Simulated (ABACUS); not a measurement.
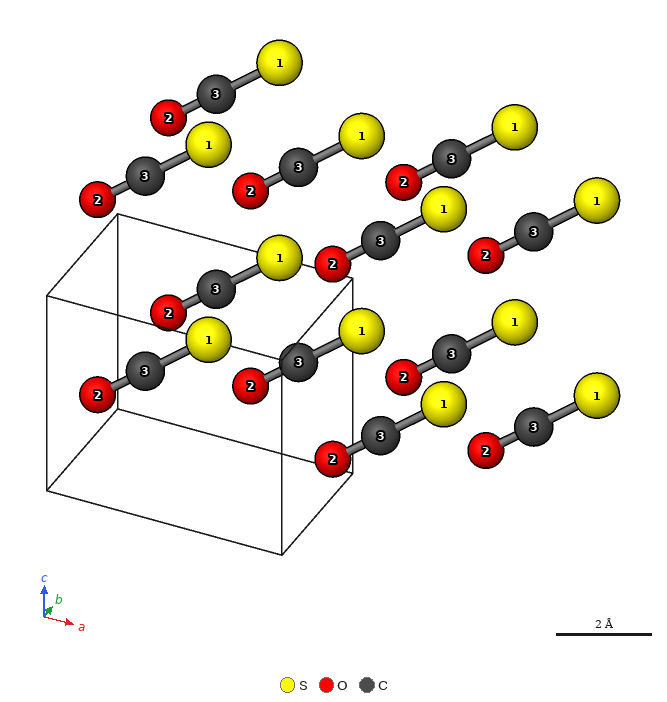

*The structure as given in the input (ball-and-stick view of the cell 2 times as large as that of the calculation, set on its symmetry axes, repeated 2 × 1 × 2, seen slightly off an axis; atoms are numbered from 1 in the order of the input). An atom can appear more than once, as a periodic image.*

Near neighbours in the periodic cell (some may lie outside the picture): S has 1 C at 1.56 Å; O has 1 C at 1.18 Å; C has 1 O at 1.18 Å and 1 S at 1.56 Å.

# CSO: band-structure run (part 1 of 2)

System: CSO (Cm, 3 atoms in the cell).
Method: Kohn-Sham DFT of a periodic cell, LDA, GBRV ultrasoft 1.5 LDA, no spin polarisation (ABACUS 3.10.1).

The structure derives from a Materials Project entry. It belongs to a series of runs on one base structure; here: bands on the converged density.

### Input file
```
INPUT_PARAMETERS
suffix              CSO
calculation         nscf
basis_type          pw
pseudo_dir          ./
symmetry            -1
dft_functional      pz
ecutwfc             40.0
pseudo_rcut         10
nspin               1
nbands              18
ks_solver           dav
smearing_method     fd
smearing_sigma      0.00367493
scf_thr             1e-08
scf_nmax            100
mixing_type         broyden
mixing_beta         0.7
ecutrho             320.0
init_chg            file
pw_diag_thr         1e-07
out_band            1
kpar                4
```

### File STRU
```
ATOMIC_SPECIES
S 32.0600 s_lda_v1.4.uspp.F.UPF
O 15.9990 o_lda_v1.2.uspp.F.UPF
C 12.0110 c_lda_v1.2.uspp.F.UPF

LATTICE_CONSTANT
1.8897261246

LATTICE_VECTORS
4.4637539300 0.0000000000 0.0000000000
-1.4332447135 4.2273997609 0.0000000000
-0.5424225055 -0.7566506506 4.1416230006

ATOMIC_POSITIONS
Direct

S
0.0
1
0.3116820000 0.3116820000 0.9985050000 1 1 1

O
0.0
1
0.7837420000 0.7837420000 0.4364290000 1 1 1

C
0.0
1
0.5803870000 0.5803870000 0.2483450000 1 1 1
```

### File KPT
```
K_POINTS
14
Line
0.00000000 0.00000000 0.00000000 10 // G
0.37847676 0.37847676 -0.54599140 10 // Y
0.43642187 0.43642187 -0.47724065 10 // F
0.32053166 0.32053166 0.38525784 10 // H
0.00000000 0.00000000 0.50000000 10 // Z
0.50000000 -0.50000000 0.50000000 10 // I
0.56357813 -0.43642187 0.47724065 1 // F1
0.67946834 -0.32053166 -0.38525784 10 // H1
0.62152324 -0.37847676 -0.45400860 10 // Y1
0.50000000 -0.50000000 0.00000000 10 // X
0.00000000 0.00000000 0.00000000 10 // G
0.50000000 0.00000000 -0.50000000 1 // N
0.50000000 0.00000000 0.00000000 10 // M
0.00000000 0.00000000 0.00000000 1 // G
```

Machine: 4 threads of AMD EPYC (Zen 3), 192 GiB of memory available, shared host.

Launch command:
```bash
OMP_NUM_THREADS=1 mpirun -np 4 abacus > log
```

### Output
```
ABACUS v3.10.1

               Atomic-orbital Based Ab-initio Computation at UStc

 ------------------------------------------------------------------------------------

 READING GENERAL INFORMATION
                           global_out_dir = OUT.CSO/
                           global_in_card = INPUT
                               pseudo_dir = ./
                              orbital_dir =
                                    DSIZE = 4
                                    GSIZE = 1

 READING UNITCELL INFORMATION
                                    ntype = 3
                  lattice constant (Bohr) = 1.88973
              lattice constant (Angstrom) = 1

 READING ATOM TYPE 1
                               atom label = S
                      L=0, number of zeta = 1
                      L=1, number of zeta = 1
                      L=2, number of zeta = 1
             number of atom for this type = 1

 READING ATOM TYPE 2
                               atom label = O
                      L=0, number of zeta = 1
                      L=1, number of zeta = 1
                      L=2, number of zeta = 1
             number of atom for this type = 1

 READING ATOM TYPE 3
                               atom label = C
                      L=0, number of zeta = 1
                      L=1, number of zeta = 1
                      L=2, number of zeta = 1
             number of atom for this type = 1

                        TOTAL ATOM NUMBER = 3
DIRECT COORDINATES
    atom                   x                   y                   z     mag                  vx                  vy                  vz
taud_S1            0.3116820000        0.3116820000        0.9985050000  0.0000        0.0000000000        0.0000000000        0.0000000000
taud_O1            0.7837420000        0.7837420000        0.4364290000  0.0000        0.0000000000        0.0000000000        0.0000000000
taud_C1            0.5803870000        0.5803870000        0.2483450000  0.0000        0.0000000000        0.0000000000        0.0000000000

                          Volume (Bohr^3) = 527.401
                             Volume (A^3) = 78.1526

 Lattice vectors: (Cartesian coordinate: in unit of a_0)
             +4.46375                  +0                  +0
             -1.43324             +4.2274                  +0
            -0.542423           -0.756651            +4.14162
 Reciprocal vectors: (Cartesian coordinate: in unit of 2 pi/a_0)
            +0.224027          +0.0759533          +0.0432167
                   -0           +0.236552          +0.0432167
                   +0                  -0           +0.241451
 The esolver type has been set to : ksdft_pw

                PAO radial cut off (Bohr) = 10

 Read in pseudopotential file is s_lda_v1.4.uspp.F.UPF
                     pseudopotential type = US
          exchange-correlation functional = PZ
                 nonlocal core correction = 1
                        valence electrons = 6
                                     lmax = 2
                           number of zeta = 2
                     number of projectors = 6
                           L of projector = 0
                           L of projector = 0
                           L of projector = 1
                           L of projector = 1
                           L of projector = 2
                           L of projector = 2
                PAO radial cut off (Bohr) = 10

 Read in pseudopotential file is o_lda_v1.2.uspp.F.UPF
                     pseudopotential type = US
          exchange-correlation functional = PZ
                 nonlocal core correction = 1
                        valence electrons = 6
                                     lmax = 2
                           number of zeta = 2
                     number of projectors = 5
                           L of projector = 0
                           L of projector = 0
                           L of projector = 1
                           L of projector = 1
                           L of projector = 2
                PAO radial cut off (Bohr) = 10

 Read in pseudopotential file is c_lda_v1.2.uspp.F.UPF
                     pseudopotential type = US
          exchange-correlation functional = PZ
                 nonlocal core correction = 1
                        valence electrons = 4
                                     lmax = 1
                           number of zeta = 2
                     number of projectors = 4
                           L of projector = 0
                           L of projector = 0
                           L of projector = 1
                           L of projector = 1
     initial pseudo atomic orbital number = 12

 SETUP THE ELECTRONS NUMBER
             electron number of element S = 6
       total electron number of element S = 6
             electron number of element O = 6
       total electron number of element O = 6
             electron number of element C = 4
       total electron number of element C = 4
            AUTOSET number of electrons:  = 16
                           occupied bands = 8
                                   NBANDS = 18
                                   NLOCAL = 27

 SETUP THE PLANE WAVE BASIS
 energy cutoff for charge/potential (unit:Ry) = 160
            fft grid for charge/potential = [ 36, 36, 36 ]
                        fft grid division = [ 1, 1, 1 ]
        big fft grid for charge/potential = [ 50, 50, 45 ]
                                     nbxx = 112500
                                     nrxx = 46656

 SETUP PLANE WAVES FOR CHARGE/POTENTIAL
                    number of plane waves = 17999
                         number of sticks = 849

 PARALLEL PW FOR CHARGE/POTENTIAL
     PROC   COLUMNS(POT)             PW
        1            849          17999
 --------------- sum -------------------
        1            849          17999
                            number of |g| = 4628
                                  max |g| = 14.4723
                                  min |g| = 0

 energy cutoff for dense charge/potential (unit:Ry) = 320
      fft grid for dense charge/potential = [ 50, 50, 45 ]
                                     nrxx = 112500

 SETUP PLANE WAVES FOR dense CHARGE/POTENTIAL
                    number of plane waves = 50927
                         number of sticks = 1713

 PARALLEL PW FOR dense CHARGE/POTENTIAL
     PROC   COLUMNS(POT)             PW
        1           1713          50927
 --------------- sum -------------------
        1           1713          50927
                            number of |g| = 12984
                                  max |g| = 28.9443
                                  min |g| = 0

----------- Double Check Mixing Parameters Begin ------------
mixing_type: broyden
mixing_beta: 0.7
mixing_gg0: 1
mixing_gg0_min: 0.1
mixing_ndim: 8
----------- Double Check Mixing Parameters End ------------

 SETUP K-POINTS
                                    nspin = 1
                                   nkstot = 113
K-POINTS DIRECT COORDINATES
 KPOINTS    DIRECT_X    DIRECT_Y    DIRECT_Z  WEIGHT
       1  0.00000000  0.00000000  0.00000000  1.0000
       2  0.03784768  0.03784768 -0.05459914  1.0000
       3  0.07569535  0.07569535 -0.10919828  1.0000
       4  0.11354303  0.11354303 -0.16379742  1.0000
       5  0.15139070  0.15139070 -0.21839656  1.0000
       6  0.18923838  0.18923838 -0.27299570  1.0000
       7  0.22708606  0.22708606 -0.32759484  1.0000
       8  0.26493373  0.26493373 -0.38219398  1.0000
       9  0.30278141  0.30278141 -0.43679312  1.0000
      10  0.34062908  0.34062908 -0.49139226  1.0000
      11  0.37847676  0.37847676 -0.54599140  1.0000
      12  0.38427127  0.38427127 -0.53911633  1.0000
      13  0.39006578  0.39006578 -0.53224125  1.0000
      14  0.39586029  0.39586029 -0.52536618  1.0000
      15  0.40165480  0.40165480 -0.51849110  1.0000
      16  0.40744932  0.40744932 -0.51161603  1.0000
      17  0.41324383  0.41324383 -0.50474095  1.0000
      18  0.41903834  0.41903834 -0.49786588  1.0000
      19  0.42483285  0.42483285 -0.49099080  1.0000
      20  0.43062736  0.43062736 -0.48411572  1.0000
      21  0.43642187  0.43642187 -0.47724065  1.0000
      22  0.42483285  0.42483285 -0.39099080  1.0000
      23  0.41324383  0.41324383 -0.30474095  1.0000
      24  0.40165481  0.40165481 -0.21849110  1.0000
      25  0.39006579  0.39006579 -0.13224125  1.0000
      26  0.37847676  0.37847676 -0.04599140  1.0000
      27  0.36688774  0.36688774  0.04025844  1.0000
      28  0.35529872  0.35529872  0.12650829  1.0000
      29  0.34370970  0.34370970  0.21275814  1.0000
      30  0.33212068  0.33212068  0.29900799  1.0000
[... 83 further k points ...]

           k-point number in this process = 29
       minimum distributed K point number = 28

[... K-POINTS CARTESIAN COORDINATES: 29 rows ...]

[... K-POINTS DIRECT COORDINATES: 29 rows ...]

 SETUP PLANE WAVES FOR WAVE FUNCTIONS
     energy cutoff for wavefunc (unit:Ry) = 40
              fft grid for wave functions = [ 36, 36, 36 ]
                    number of plane waves = 2981
                         number of sticks = 261

 PARALLEL PW FOR WAVE FUNCTIONS
     PROC   COLUMNS(POT)             PW
        1            261           2981
 --------------- sum -------------------
        1            261           2981
```
